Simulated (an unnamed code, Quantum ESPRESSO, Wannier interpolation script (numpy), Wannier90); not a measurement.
# VS2: Hall conductivities by two programs, part 2 of 2

The same cell of VS2 goes through two programs. Which numbers are robust?

unnamed code, and Quantum ESPRESSO with Wannier90; PBE, plane waves, spinors with spin–orbit coupling; Wannier interpolation.

So far. Step 4 (Sums over the zone): On the meshes from coarse to fine the spin Hall component z:xy at 300 K reads 18, 9 and 10 (hbar/e) S/cm. The value is small, and the last step changes it by about 1. Step 5 (SCF on spinors, Quantum ESPRESSO): The largest moment ends at 0.69 μB, far under the largest typed one.

### 8. Subspace and localisation

Level of this step: PBE plane-wave DFT on spinors with spin-orbit coupling, PseudoDojo norm-conserving fully relativistic potentials; Wannier functions (Wannier90).

Wannier90 first disentangles the subspace, then fixes the gauge.

File w.win:

```
num_wann = 28
num_bands = 44
exclude_bands = 1-8
dis_win_max = 19.97
dis_froz_max = 10.9
dis_num_iter = 200
dis_conv_tol = 1e-7
dis_mix_ratio = 0.8
num_iter = 200
conv_tol = 1e-6
conv_window = 4
num_print_cycles = 50
guiding_centres = true
spinors = true
spn_formatted = true
write_u_matrices = true
begin projections
f=0.000000,0.000000,0.000000:s;d
f=0.743907,0.743907,0.743907:s;p
f=0.256093,0.256093,0.256093:s;p
end projections
begin unit_cell_cart
ang
 1.63427494 0.94354908 6.14134212
 -1.63427494 0.94354908 6.14134212
 0.00000000 -1.88709815 6.14134212
end unit_cell_cart
begin atoms_frac
V 0.00000000 0.00000000 0.00000000
S 0.74390663 0.74390663 0.74390663
S 0.25609337 0.25609337 0.25609337
end atoms_frac
mp_grid = 5 5 5
begin kpoints
 0.0000000000 0.0000000000 0.0000000000
 0.0000000000 0.0000000000 0.2000000000
 0.0000000000 0.0000000000 0.4000000000
 ... (the rest of the uniform mesh)
end kpoints
```

The run is started by

```bash
$ OMP_NUM_THREADS=1 mpirun -n 4 wannier90.x w > wannier90.out
```

The program printed:

```text
[excerpt: banners, tables of k-points and intermediate centres left out]
                                    SYSTEM
                                    ------
                              Lattice Vectors (Ang)
                    a_1     1.634275   0.943549   6.141342
                    a_2    -1.634275   0.943549   6.141342
                    a_3     0.000000  -1.887098   6.141342
                   Unit Cell Volume:      56.82038  (Ang^3)
                        Reciprocal-Space Vectors (Ang^-1)
                    b_1     1.922316   1.109850   0.341032
[...]
 All done: wannier90 exiting
```

Hardware: 4 MPI ranks of Arm Neoverse V1, shared host.

Numbers from this step:

- gauge-invariant spread: 31.73 Å²
- diagonal spread: 0.02401 Å²
- off-diagonal spread: 5.956 Å²
- total spread: 37.71 Å²

Interpolated by postw90 (geninterp) along a path through the zone, the model misses the run's bands near the Fermi energy by 10 meV r.m.s. (46 meV at most).

### 9. Interpolation on dense meshes

The same sums are made on Wannier90's model.

A script takes Wannier90's subspace and gauge as they are, with no iterations of its own, and reads the exact spin matrices. Pairs of states closer than 0.02 eV are damped in the spin and orbital sums (the key broadening serves the optics alone). Meshes are rounded to multiples of the Wannier mesh, and the results are averaged over the point group, which imposes its zeros and equalities. Vectors are given as (σ_yz, σ_zx, σ_xy). The axis is that of the majority spin, which the programs print as a positive magnetization (up less down electrons); the magnetic moment of electrons points against their spin, so papers that count along it give the other sign.

File berry.in:

```
seed = w
model = wannier90
reduce_mesh = true
fermi_energy = 7.90078
temperature = 300
threads = 4
electrons = 17
moments = 0.000 0.000 0.695  0.000 -0.000 -0.047  0.000 -0.000 -0.047
meshes = 30 30 30  60 60 60  90 90 90
outer_window = -6.67 19.97
frozen_window = -6.67 10.9
broadening = 0.1
plane = -0.5 -0.5 -0.0  1 0 0  0 1 0
plane_points = 61
node_window = 0.2
node_mesh = 14
```

The run is started by

```bash
$ python berry.py berry.in
```

The program printed:

```text
Wannier interpolation of Berry-phase quantities

 bands 44, functions 28, k-points 125 (5 5 5), neighbours 8
 states in the outer window: 36 to 42; frozen: 22 to 25
 subspace: Omega_I = 31.7320 A^2 [...]; least singular value of the projections 2.23e-01; [...]; share on the trial orbitals 0.9815
 total spread 37.7120 A^2
   n      centre (A)                     spread (A^2)
   1    0.0000    0.0000    0.0000     4.2913
   2    0.0000    0.0000    0.0000     4.4711
   3    0.0000    0.0000    0.0000     0.8933
   4    0.0000    0.0000    0.0000     0.9647
   5    0.0000    0.0000    0.0000     0.8802
   6    0.0000    0.0000    0.0000     0.9371
[...]
sums are averaged over 12 operations of the point group (6 with time reversal)
 Fermi level of the model for 17 electrons at 300 K: 7.8594 eV (-41 meV from the typed one)
 model ready after 7 s

 anomalous Hall conductivity at the Fermi level (S/cm)
   mesh            T = 0: yz          zx          xy    |  T: yz          zx          xy       seconds   points summed
   30   30   30          0.0         0.0       -58.1  |         0.0         0.0       -84.8      10.7     27000
   60   60   60          0.0         0.0      -121.5  |         0.0         0.0      -112.9       9.5     23625
   90   90   90          0.0         0.0       -85.1  |         0.0         0.0      -108.2      28.6     72500
 mesh 30 30 30: spin Hall z:xy x:yz y:zx      11.4     -52.7      -0.8; orbital    -848.0      -4.2    2126.5; Nernst   0.000   0.000   1.070
 mesh 60 60 60: spin Hall z:xy x:yz y:zx       1.0     -43.7      -1.0; orbital    -852.6      -4.2    2140.9; Nernst   0.000   0.000   1.302
 mesh 90 90 90: spin Hall z:xy x:yz y:zx       2.7     -42.9      -1.0; orbital    -851.4      -4.2    2137.9; Nernst   0.000   0.000   1.439
 largest part removed by the averaging on the shifted mesh 30 30 30 (noise of model and mesh): ahc 2, shc 18, ohc 20

 at the Fermi level, T = 300 K: states below 17.000, density of states 1.313 /eV a cell
 anomalous Nernst conductivity yz zx xy (A/(m K)):     0.000     0.000     1.439
 plasma energies xx yy zz (eV):    2.912    2.912    0.655
 spin moment of the model (muB):    0.000    0.000    0.731
 orbital moment about the atoms (muB):   0.0000   0.0000  -0.0109
 spin Hall conductivity ((hbar/e) S/cm); rows current, columns field
   x        -5.5        0.0        0.0
             0.0        5.5      -42.9
             0.0        1.0        0.0
   y         0.0        5.5       42.9
             5.5        0.0        0.0
            -1.0        0.0        0.0
   z         0.0        2.7        0.0
            -2.7        0.0        0.0
             0.0        0.0        0.0
 orbital (atom-centred) Hall conductivity ((hbar/e) S/cm); rows current, columns field
   x        56.9        0.0        0.0
             0.0      -56.9       -4.2
             0.0    -2137.9        0.0
   y         0.0      -56.9        4.2
           -56.9        0.0        0.0
          2137.9        0.0        0.0
   z         0.0     -851.4        0.0
           851.4        0.0        0.0
             0.0        0.0        0.0
[...]
curvature map on 61 x 61 points: largest |Omega| x y z (A^2)        0.5        0.9       14.8

 touching points of neighbouring bands within 0.2 eV: 3 found (3 s; the search isn't exhaustive)
    k (fractional)              lower band  E-EF (eV)  Chern number
   0.2314   0.2314   0.2314       16       0.135       -1
   0.2395   0.2395   0.2395       17       0.146       +1
  -0.2395  -0.2395  -0.2395       17       0.146       -1

 done after 63 s
```

Run time: 64 s. Hardware: 4 threads; peak memory 0.43 GiB; 3.8 min of CPU time.

Counting electrons on the dense mesh moves the Fermi energy by -41 meV from the typed one; the mesh and smearing of the self-consistent run and the miss of the model all enter. All sums of the script use the moved value.

The model follows the run's bands within 1.5 eV of the Fermi energy to 10 meV r.m.s. and 46 meV at worst, inside the 50 and 400 meV that were set as limits.

On the meshes from coarse to fine the Hall conductivity along the spin axis at 300 K reads -85, -113 and -108 S/cm. The last step changes it by about 4 %.

On the meshes from coarse to fine the spin Hall component z:xy at 300 K reads 11, 1 and 3 (hbar/e) S/cm. The value is small, and the last step changes it by about 2.

### 10. Side by side

Potentials: norm-conserving in the unnamed code, norm-conserving in Quantum ESPRESSO (the same PseudoDojo files). Cutoffs 910 and 966 eV, self-consistent meshes 8×8×8 and 8×8×8, smearing 0.05 and 0.05 eV.

| quantity | unnamed code | Quantum ESPRESSO |
| --- | --- | --- |
| Hall conductivity along the spin axis (S/cm) | -104 | -108 |
| Nernst conductivity along the spin axis (A/(m K)) | 1.51 | 1.44 |
| spin Hall conductivity ((hbar/e) S/cm) | 10 | 3 |
| miss along the path near the Fermi energy, r.m.s. (eV) | 0.009584 | 0.01 |

The runs together. Table of anomalous Hall conductivity by shift of the Fermi energy, zero at the neutral filling:

| shift of the Fermi energy (eV) | unnamed code (S/cm) | Quantum ESPRESSO (S/cm) |
| --- | --- | --- |
| -1.4 | -22.3 | -36.9 |
| -1.2 | -25.7 | -34.7 |
| -1.0 | -110 | -99 |
| -0.8 | 23.8 | 21.7 |
| -0.6 | 73.8 | 79.8 |
| -0.4 | 82.6 | 89.7 |
| -0.2 | 71 | 74.2 |
| 0.0 | -104 | -108 |
| 0.2 | -190 | -78.9 |
| 0.4 | -60.6 | -76.9 |
| 0.6 | 507 | 506 |
| 0.8 | 35.3 | 43.3 |
| 1.0 | -79.1 | -67.9 |
| 1.2 | -14.1 | -2.90 |
| 1.4 | -609 | -627 |

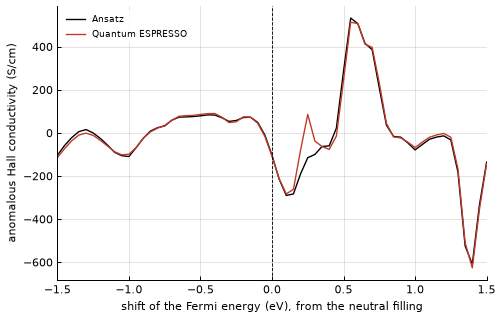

Anomalous Hall conductivity, plotted against shift of the Fermi energy.

### 11. Size in conductance quanta

The volume an atom is 18.94 Å³, and its cube root, d = 2.67 Å, serves as a length scale. One conductance quantum over that length gives (e²/h)/d = 3.874×10⁻⁵ S / 2.67×10⁻⁸ cm = 1451 S/cm. The computed -108 S/cm is -0.07 of that. For a sample with a resistivity of 50 μΩ cm (σ = 2×10⁴ S/cm, a value assumed for the example) the Hall angle would be -108/20000 = -0.54 %.

### 12. Outcome

* Hall conductivity along the spin axis, the unnamed code: -104 S/cm
* Hall conductivity along the spin axis, Quantum ESPRESSO: -108 S/cm
* spin Hall conductivity, the unnamed code: 10 (hbar/e) S/cm
* spin Hall conductivity, Quantum ESPRESSO: 3 (hbar/e) S/cm

In words: The Hall conductivities, -104 and -108, differ by 3.7 % of the larger, which lies inside the last mesh step of the sums (4.7), so no difference between the programs is shown. At the Fermi energy the spin Hall values are small in both programs, 10 and 3. In doubt for the unnamed code: the spin Hall value (on the coarsest mesh the averaging over the point group removed a part that isn't small against it). A shift of the Fermi energy by ±0.1 eV moves the largest component of the unnamed-code model between -291 and 48.7 S/cm, so doping, disorder or another functional can change it much. Leaving out the off-diagonal position elements (the tight-binding limit) moves the Hall vector by 0.77 %. The Nernst value follows the slope of the Hall curve: the Mott formula on that slope gives 1.5 A/(m K) against 1.5 from the full integral. In doubt for Quantum ESPRESSO: the spin Hall value (on the coarsest mesh the averaging over the point group removed a part that isn't small against it). Over the scan the two curves (xy) lie furthest apart at a shift of 0.25 eV (-115 against 85.4), which is 32 % of the larger curve's peak. Both models are summed by one script on like meshes, so this tests the states and the Wannier functions, not the sum. The spin operators differ too: projected for the unnamed code, exact for Quantum ESPRESSO. postw90, at 0 K, on coarse meshes and at the typed Fermi energy (+41 meV from the one used above), gives a Hall vector of (0, 0, -247) S/cm on 20×20×20 and a spin Hall component z:xy of -74.7 on 20×20×20; sums at 0 K on such meshes scatter widely, and this one lies far from the dense value. The self-consistent runs give net moments of 0.72 and 0.72 μB a cell. In the results only the spin Hall component with the spin along the moments is given; where spin–orbit splittings are small, it also hangs on the damping of close pairs (0.02 eV here). Only the intrinsic part is computed; wherever there are carriers, scattering adds side-jump and skew parts of either sign. The moments ended far under the typed ones, so the state and its Hall response may hang strongly on the settings. The cell comes from a database of computed structures and need not be a phase that has been made.

[Logs and program files are shortened in this print: banners, set-up blocks, solver, clock and traceback lines can be left out without a mark of their own.]

[Logs are printed without paths, hosts, clocks, repeated set-up lines and the standing remarks that a program may print on its own settings, such as how far it seeks lower states.]

[Hosts, paths, dates, database ids (printed as entryN), source tags and the programs' standing remarks are cut or masked in the printed files.]

[Where a cell is said to come from a database of computed structures, the database is the Materials Project.]

[Lattice constants of own cells that a recipe calls measured were typed without a cited source.]

[This study's Quantum ESPRESSO runs used version 7.5.]
